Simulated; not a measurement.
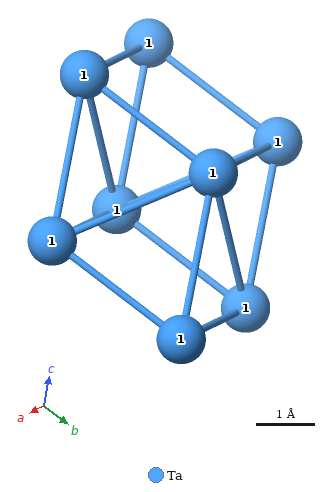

**Figure 1.** The input geometry (ball-and-stick view of the reduced cell, seen slightly off an axis; atoms are numbered from 1 in the order of the input). An atom can appear more than once, as a periodic image.

# Run report: Ta, single-point calculation

- system: Ta (1 atom in the cell)
- method: DFT PBE, scalar-relativistic, plane waves, PAW, no spin polarisation

The structure derives from an entry of the Crystallography Open Database. It belongs to a series of runs on one base structure; here: band edges of the strained film's bulk. Figures and captions count atoms from 1; the log counts them from 0 in places.

Input:
```yaml
crystal:
  lattice:
    - [2.9076474767, -3.876e-07, -0.0015014236]
    - [-3.876e-07, 2.9076474767, -0.0015014236]
    - [1.4526978152, 1.4526978152, 2.2735178484]
  atoms:
    - { symbol: Ta, position: [0.0, 0.0, 0.0] }
basis:
  ecutwfc: 420
kpoints:
  mp_grid: { grid: [12, 12, 16] }
hamiltonian:
  xc: pbe
scf:
  occupations: { method: gaussian, width: 0.1 }
output:
  forces: true
  stress: true
  eigenvalues: true
```

Machine: 1 thread of Arm Neoverse V1, 24 GiB of memory available, shared host.

Command:
```bash
dft run input.yaml --threads 1 --pin off --max-ram 2560MiB --backend cpu --events-out ev --progress --plain --runs-dir out
```

Output:
```
Engine: dft, aarch64-unknown-linux-gnu
Pseudopotentials: kind: paw
Pseudopotential: Ta, paw, valence charge 13, recommended cutoff 420 eV (normal), Ta.paw
Functional definition: PBE
  parameter kappa = 0.804
  parameter beta = 0.06672455060314922
  exchange = pbe_x(kappa = kappa, mu = beta*pi^2/3)
  correlation = pbe_c(beta = beta)
Crystal: 1 atoms, lattice volume = 19.234 Å³
Basis set: ecut = 420 eV, 371 PW (Γ), exchange–correlation on 40×40×48 points (8 copies of the dense FFT grid, shifted against one another)
Bands: 11, of which v1, the nominal top of the filled ones, is band 7 counted from 1 (6 counted from 0)
Symmetry: 4 space group operations
Space group: C2/m (ITA 12), of the structure as read, at distance tolerance 2.7e-5 Å
k-points: 632 of 2304
Non-local potential: Ta, projectors of the file, l = 0: 3, l = 1: 2, l = 2: 2, l = 3: 1
PAW form: soft (Blöchl's): semilocal exchange-correlation on the pseudo side does not see the compensation charge
PAW one-centre angular grid: Ta, 590 points (default); XC on 64 Gauss nodes
Initial density: superposition of atomic densities (neutral atoms: chi_scale 0, normalization atom), corrected by the library's trained network
Initial wavefunctions: pseudopotential atomic-orbital guess
Functional: x = pbe(κ = 0.804, μ = 0.2195149727645171), c = pbe(β = 0.06672455060314922)
SCF iter   1: F=—  HF=-9932.043054 eV  |F-HF|=—  |Δ(HF+E_count)|=         —  Δρ=4.77e-3  dr2=1.71e-3  ethr=1.77e-3  ⟨swp⟩=5.1  Hψ=39130  notcnv=0
preconditioner: auto → none  [metal: Δε(μ)=0.007 eV  Ē_g=7.673 eV  σ=0.100 eV  W_gap=0.04  n_scr=0 (ndim 8)  ℏωp=18.9 eV  f_vac=0.000  D(μ)=1.31/eV (n_scr^D=14)]
SCF iter   2: F=—  HF=-9932.043009 eV  |F-HF|=—  |Δ(HF+E_count)|=   4.45e-5  Δρ=2.27e-3  dr2=3.39e-4  ethr=1.32e-5  ⟨swp⟩=1.9  Hψ=13260  notcnv=0
SCF iter   3: F=—  HF=-9932.043107 eV  |F-HF|=—  |Δ(HF+E_count)|=   9.73e-5  Δρ=2.24e-4  dr2=3.26e-6  ethr=2.61e-6  ⟨swp⟩=1.0  Hψ=6809  notcnv=0
SCF iter   4: F=—  HF=-9932.043105 eV  |F-HF|=—  |Δ(HF+E_count)|=   2.14e-6  Δρ=4.04e-5  dr2=1.00e-7  ethr=2.50e-8  ⟨swp⟩=2.1  Hψ=8523  notcnv=0
iter 5 did not close the SCF: its close was put off for the readings that it lacked (scf_convergence_deferred on its scf_iter line)
SCF iter   5: F=-9932.043105 eV  HF=-9932.043105 eV  |F-HF|=4.29e-9  |Δ(HF+E_count)|=   6.32e-9  Δρ=8.30e-6  dr2=8.09e-9  ethr=7.69e-10  ⟨swp⟩=2.3  Hψ=10940  notcnv=0
SCF iter   6: F=-9932.043105 eV  HF=-9932.043105 eV  |F-HF|=1.27e-11  |Δ(HF+E_count)|=   2.19e-9  Δρ=1.26e-6  dr2=7.99e-11  ethr=6.23e-11  ⟨swp⟩=2.6  Hψ=24122  notcnv=0
SCF 1 converged in 6 iterations: F = -9932.043105 eV  dr2 = 7.99e-11
  greatest PAW one-centre occupation: 0.999 electrons in one spin orbital (limit 2), on the Ta atom at site 0 (counted from 0), in its partial waves of l = 0
SCF converged after 6 iterations
Free energy (F): -9932.043105 eV
Harris-Foulkes:  -9932.043105 eV  (|F-HF|=1.27e-11)
Internal energy: -9932.036528 eV  (E = F + TS)
E sigma→0 (E₀):  -9932.039816 eV
Entropy (-TS):   -0.006576 eV (-6.576 meV/atom)
Fermi energy:    17.585127 eV
--- Per-component energies (eV) ---
  E_band       = -121.438484
  E_kinetic    = 364.035012
  E_local      = -585.666821  (includes V_loc(G=0)·N_el)
  E_nonlocal   = 14.085313
  E_hartree    = 200.826946
  E_xc         = -217.749816
  E_vxc        = -203.090547  (∫ρ·V_xc dr)
  E_paw        = -8396.245783  (= ΣΔE_a)
  E_vpaw       = -112.455387  (= ΣTr[D̂ρ^β])
  E_aug_tail   = 0.000149  (compensation charges beyond the density's cutoff)
  E_ewald      = -1311.321527
  E_smearing   = -0.006576  (= −TS)
  E_closure    = 0.000000  (closes the sum)
  Σ components = -9932.043105   (vs F -9932.043105, Δ=0.00e0)
--- Forces (eV/Å), atoms counted from 1 ---
  atom   1  Ta     0.00000000     0.00000000     0.00000000
  max |Σ_I F_I| component: 0.00e0 eV/Å
--- Stress (GPa, compression-positive) ---
       -7.763007      -0.104411      -0.017352
       -0.104411      -7.763007      -0.017352
       -0.017352      -0.017352       0.048635
  P = ⅓ Tr σ = -5.1591 GPa (-51.591 kbar)
--- Band table (eV; the first three rows and the last of 632) ---
  k-point 0: bands = ["-49.9613", "-16.0226", "-15.9724", "-15.9715", "9.6424", "17.2914", "18.6254", "18.6266", "19.9615", "21.9149", "29.8758"]
  k-point 1: bands = ["-49.9582", "-16.0564", "-15.9818", "-15.9808", "9.8188", "17.1455", "18.7452", "18.7464", "19.7128", "21.9655", "30.2149"]
  k-point 2: bands = ["-49.9494", "-16.1519", "-16.0083", "-16.0072", "10.3289", "16.7587", "19.0754", "19.1021", "19.1026", "22.1119", "31.1778"]
  k-point 631: bands = ["-49.8393", "-16.8929", "-16.4890", "-16.2894", "13.4521", "14.4396", "21.0250", "22.9591", "23.1266", "24.6810", "27.4110"]
```

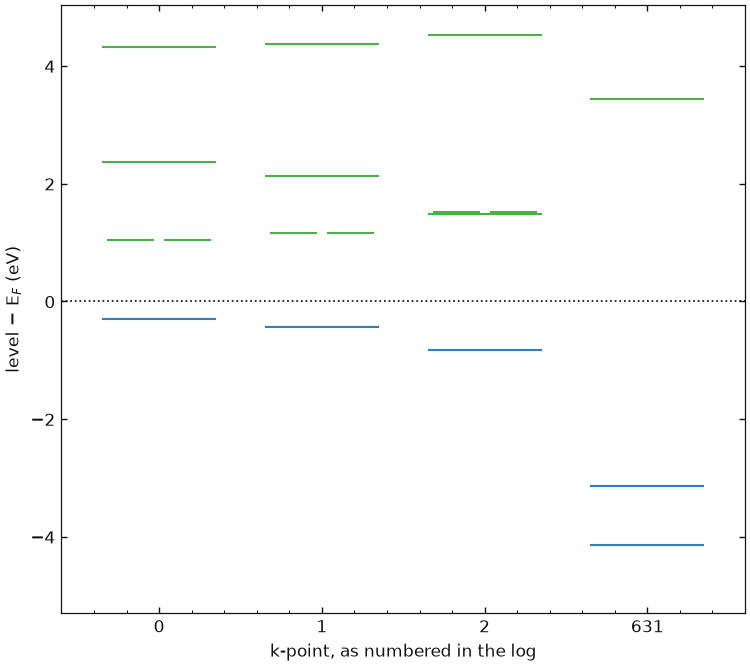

**Figure 2.** Kohn–Sham levels near the Fermi level (dotted) at the few k-points that the log prints; levels within 0.02 eV of each other stand side by side. The system is metallic on the full mesh.

Key numbers:

| quantity | value |
| --- | --- |
| outcome | converged |
| space group (tolerance 0.01 Å) | I4/mmm (139) |
| electrons treated | 13 |
| free energy | −9932.0431 eV |
| Fermi energy | 17.585 eV |
| gap on the k-point mesh | none (metallic) |
| pressure | −5.16 GPa |
| largest force (length of the vector) | under 0.001 eV/Å |
| wall time | 8.4 s |
| peak memory | 0.39 GiB |

Spin–orbit coupling is left out, which matters for Ta.
